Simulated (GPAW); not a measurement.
# KBr: plasmons and their dispersion

Wanted: the plasmon energy of KBr and how it moves with q.

Main program and level: GPAW 26.7.0; DFT, PBE, plane-wave PAW (GPAW data sets), scalar-relativistic, RPA, finite momentum transfer.

## Step 1: The starting structure

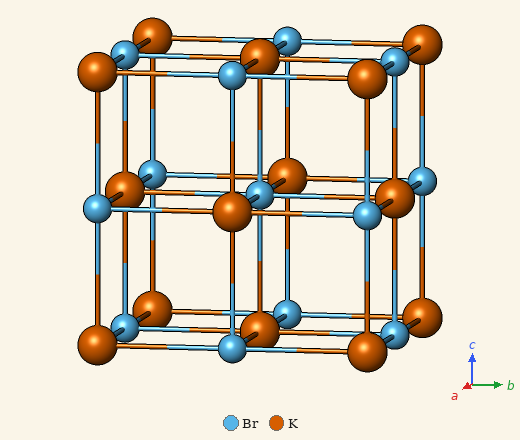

Start, viewed slightly off an axis; bromine blue, potassium orange. This picture shows the conventional cell, with its axes. Some periodic images of atoms are drawn too.

As a file:

```cif
data_structure
_symmetry_space_group_name_H-M 'Fm-3m'
_symmetry_Int_Tables_number 225
_cell_length_a 6.6000
_cell_length_b 6.6000
_cell_length_c 6.6000
_cell_angle_alpha 90.000
_cell_angle_beta 90.000
_cell_angle_gamma 90.000
_cell_volume 287.50
loop_
_atom_site_label
_atom_site_type_symbol
_atom_site_symmetry_multiplicity
_atom_site_Wyckoff_symbol
_atom_site_fract_x
_atom_site_fract_y
_atom_site_fract_z
_atom_site_occupancy
Br1 Br 4 b 0.50000 0.00000 0.00000 1
K1 K 4 a 0.00000 0.00000 0.00000 1
```

## Step 2: Ground state

First the ground state: is it a metal or has it a gap?

This step: DFT, PBE, plane-wave PAW (GPAW data sets), scalar-relativistic, ground state (GPAW 26.7.0).

Contents of gs.py:

```python
from ase import Atoms
from ase.dft.bandgap import bandgap
from gpaw import GPAW, PW, FermiDirac

atoms = Atoms(['Br', 'K'],
              cell=[[0.000000000000, 3.300000000000, 3.300000000000],
                    [3.300000000000, 0.000000000000, 3.300000000000],
                    [3.300000000000, 3.300000000000, 0.000000000000]],
              scaled_positions=[[0.500000000000, 0.500000000000, 0.500000000000],
                                [0.000000000000, 0.000000000000, 0.000000000000]],
              pbc=[True, True, True])
atoms.calc = GPAW(mode=PW(450), xc='PBE', kpts={'size': (6, 6, 6), 'gamma': True},
                  occupations=FermiDirac(0.05), maxiter=150, txt='gs.txt')
print('energy (eV)', atoms.get_potential_energy())
print('Fermi level (eV)', atoms.calc.get_fermi_level())
print('valence electrons', atoms.calc.get_number_of_electrons())
print('gap (eV)', bandgap(atoms.calc, output=None)[0])
print('direct gap (eV)', bandgap(atoms.calc, direct=True, output=None)[0])
atoms.calc.write('gs.gpw')
```

The run is started by

```console
OMP_NUM_THREADS=1 python gs.py
```

Numbers of over 12 decimals in the logs are rounded to 6 here.

Output:

```text
__  _  _
 | _ |_)|_||  |
 |__||  | ||/\| - 26.7.0

Versions:
  Python: 3.12.14
  ASE:    3.29.0
  Numpy:  2.5.5
  Scipy:  1.18.1
  Libxc:  7.0.0

Input parameters:
  mode=PW(ecut=450.000000),
  kpts=MonkhorstPack(size=(6, 6, 6), gamma=True),
  maxiter=150,
  occupations=Occupations(name='fermi-dirac', width=0.05, fixmagmom=False),
  xc=XC(name='PBE')

Diagonalizing LCAO Hamiltonian
Converting LCAO to pw mode

[...]
|          1 |       -12.477 |     2.000 |
|          2 |       -11.459 |     2.000 |
[...]
|          7 |        -0.198 |     2.000 |
|          8 |         4.244 |     0.000 |

Gap: 4.441 eV
Transition (v -> c):
  (s=0, k=0, n=7, [0.00, 0.00, 0.00]) -> (s=0, k=0, n=8, [0.00, 0.00, 0.00])
No difference between direct/indirect transitions

--- standard output ---
energy (eV) -6.361286
Fermi level (eV) 1.613030
valence electrons 16.0
gap (eV) 4.441477
direct gap (eV) 4.441477
[key lines of the parts left out:]
Converged in 9 steps
Free energy:      -6.361286
dipole moment: (-24.049596, -24.049596, -24.049596)  # |e|*Ang
```

The job ended after 4.6 s (1 thread of Arm Neoverse V2, shared host; peak memory 0.14 GiB).

Read-outs, printed or worked out from the files:

```
energy                 : -6.361 eV
Fermi energy           : 1.613 eV
gap on the k-mesh      : 4.441 eV
direct gap on the mesh : 4.441 eV
electrons              : 16
```

There is a gap, 4.44 eV on this mesh (points off the mesh can give less).

## Step 3: Bands for the response

The response needs many more empty bands than the density does.

This step: DFT, PBE, plane-wave PAW (GPAW data sets), scalar-relativistic, bands at fixed density (GPAW 26.7.0).

Contents of nscf.py:

```python
from ase.dft.bandgap import bandgap
from gpaw import GPAW, FermiDirac

calc = GPAW('gs.gpw').fixed_density(kpts={'size': (16, 16, 16), 'gamma': True}, nbands=49, convergence={'bands': 43},
                                    occupations=FermiDirac(0.001), txt='nscf.txt')
print('gap (eV)', bandgap(calc, output=None)[0])
print('direct gap (eV)', bandgap(calc, direct=True, output=None)[0])
print('top band over the Fermi level (eV)', min(calc.get_eigenvalues(kpt=k)[42] for k in range(len(calc.get_ibz_k_points()))) - calc.get_fermi_level())
calc.write('full.gpw', mode='all')
```

The run is started by

```console
OMP_NUM_THREADS=1 python nscf.py
```

Output:

```text
Diagonalizing LCAO Hamiltonian
Converting LCAO to pw mode
convergence criteria:
- Maximum integral of absolute [eigenst]ate change: 4e-08 eV^2 / valence electron
maximum number of iterations: 150

SCF iterations
|iter     |      energy | eigst |  dens |
|iter:   1||             | +3.77 |       |
|iter:   2||             | +2.46 |       |
|iter:   3||             | +1.38 |       |
[...]
|iter:  14||             | -7.06 |       |
|iter:  15||             | -7.32 |       |
|iter:  16||             | -7.55c|       |
SCF steps: 16
  __  _  _
 | _ |_)|_||  |
 |__||  | ||/\| - 26.7.0

Versions:
  Python: 3.12.14
  ASE:    3.29.0
  Numpy:  2.5.5
  Scipy:  1.18.1
  Libxc:  7.0.0

Input parameters:
  mode=PW(ecut=450.000000),
  convergence={'bands': 43},
  gpts=array([24, 24, 24]),
  kpts=MonkhorstPack(size=(16, 16, 16), gamma=True),
  maxiter=150,
  nbands=49,
  occupations=Occupations(name='fermi-dirac', width=0.001, fixmagmom=False),
  parallel={},
  xc=XC(name='PBE')

--- standard output ---
gap (eV) 4.441477
direct gap (eV) 4.441477
top band over the Fermi level (eV) 30.056777
```

Wall time 3.9 min (1 thread); peak memory 0.36 GiB.

## Step 4: Loss at finite momentum

The inverse dielectric function at finite momentum is what electrons and inelastic X-rays measure.

This step: DFT, PBE, plane-wave PAW (GPAW data sets), scalar-relativistic, RPA, finite momentum transfer (GPAW 26.7.0).

Contents of eels.py:

```python
import numpy as np
from gpaw.response.df import DielectricFunction

df = DielectricFunction('full.gpw', frequencies={'type': 'nonlinear', 'domega0': 0.03, 'omega2': 8},
                        ecut=50,
                        eta=0.1,
                        nbands=43,
                        txt='df.txt')
for i, q_c in enumerate([[0.0000000000, 0.0625000000, 0.0000000000], [0.0000000000, 0.1875000000, 0.0000000000], [0.0000000000, 0.3125000000, 0.0000000000], [0.0000000000, 0.5000000000, 0.0000000000], [0.0000000000, 0.7500000000, 0.0000000000], [0.0000000000, 1.0000000000, 0.0000000000]]):
    df.get_eels_spectrum(xc='RPA', q_c=np.array(q_c), filename=f'eels_{i}.csv')
```

The run is started by

```console
OMP_NUM_THREADS=1 python eels.py
```

Output:

```text
Using integrator: PointIntegrator
NonLinearFrequencyDescriptor(from 0.000 to 63.145 eV, 494 points)
Nonperiodic BCs:  [False False False]
Using integrator: PointIntegrator
NonLinearFrequencyDescriptor(from 0.000 to 63.145 eV, 494 points)
Nonperiodic BCs:  [False False False]

Calculating chi0 body with:
    Ground state adapter containing:
    Number of spins: 1
    Number of kpoints: 4096
    Number of irreducible kpoints: 145
    Number of completely occupied states: 8
    Number of partially occupied states: 8

    Linear response parametrization:
    q_c: [0.0, 0.0625, 0.0]
    Number of frequency points: 494
    Planewave cutoff: 50.0
    Number of bands: 43
    Number of planewaves: 59
    Broadening (eta): 0.1

Integrating chi0 body.

Symmetries of q_c:
    Direct symmetries (Uq -> q): 6
    Indirect symmetries (TUq -> q): 0
In total 6 allowed symmetries.

816 groups of equivalent kpoints. 80.078125% reduction.

Integral kind: spectral function
```

Run time: 4.3 min. Hardware: 1 thread; peak memory 0.32 GiB.

Numbers from this step:

```
centre of weight of the strongest loss peak in the window : 12.35 eV
```

The loss function −Im 1/ε(q,E) has structure finer than the step of the table below, so its rows give means over 2.5 eV, whole bins alone (the curve runs from 0 to 29.9 eV). Peaks (eV: height): q = 0.10 Å⁻¹ 11.40: 0.956, 12.83: 1.10, 24.66: 0.910, 27.64: 1.05; q = 0.31 Å⁻¹ 11.71: 0.905, 13.00: 1.04, 24.66: 0.903, 27.64: 0.970; q = 0.52 Å⁻¹ 13.00: 0.973, 16.85: 0.847, 24.66: 0.899, 27.64: 0.869; q = 0.82 Å⁻¹ 16.85: 0.793, 19.57: 0.733, 24.66: 0.853, 27.29: 0.812; q = 1.24 Å⁻¹ 19.33: 0.581, 21.08: 0.598, 24.66: 0.745, 27.64: 0.753.

The momentum lies along (0.58, -0.58, 0.58); shown as far as the bands summed reach, 30 eV. The loss function −Im 1/ε(q,E) by energy loss; means over each step:

```csv
energy loss (eV),q = 0.10 Å⁻¹,q = 0.31 Å⁻¹,q = 0.52 Å⁻¹,q = 0.82 Å⁻¹,q = 1.24 Å⁻¹
2.5,0.00210,0.00190,0.00161,0.00120,7.5e-4
5.0,0.0431,0.0360,0.0245,0.00940,0.00429
7.5,0.240,0.224,0.194,0.141,0.0707
10.0,0.358,0.348,0.314,0.243,0.148
12.5,0.861,0.805,0.715,0.538,0.312
15.0,0.285,0.287,0.290,0.271,0.183
17.5,0.536,0.547,0.557,0.535,0.390
20.0,0.615,0.631,0.653,0.656,0.534
22.5,0.558,0.560,0.564,0.572,0.548
25.0,0.538,0.534,0.534,0.540,0.543
27.5,0.735,0.716,0.682,0.652,0.633
```

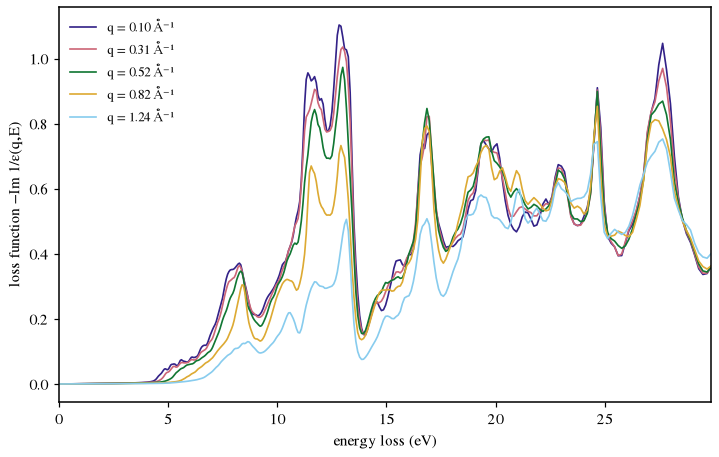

Loss function −Im 1/ε(q,E), plotted against energy loss.

## Step 5: Outcome

```
centre of weight of the strongest loss peak in the window (loss at finite momentum, q = 0.10 per Å) : 12.3 eV
```

In words: At q = 0.10 Å⁻¹ the loss function has distinct maxima near 12.9 eV, 16.9 eV, 24.7 eV and 27.6 eV. Loss at finite momentum: the centre of weight of the main loss peak, taken over the points above half height, moves from 12.3 eV at q = 0.10 Å⁻¹ to 12.4 eV at 0.52 Å⁻¹. Heights and fine structure depend on the k-mesh and the broadening typed. The window ends at 30 eV, and stronger loss can lie above it. Excitons are missing, and the PBE gap sets the onset of loss too low as a rule.

[Machine, clock and banner lines and Python warnings are left out of the logs.]

[Logs are printed without paths, hosts, clocks, repeated set-up lines and the standing remarks that a program may print on its own settings, such as how far it seeks lower states.]

[Hosts, paths, dates, database ids (printed as entryN), source tags and the programs' standing remarks are cut or masked in the printed files.]
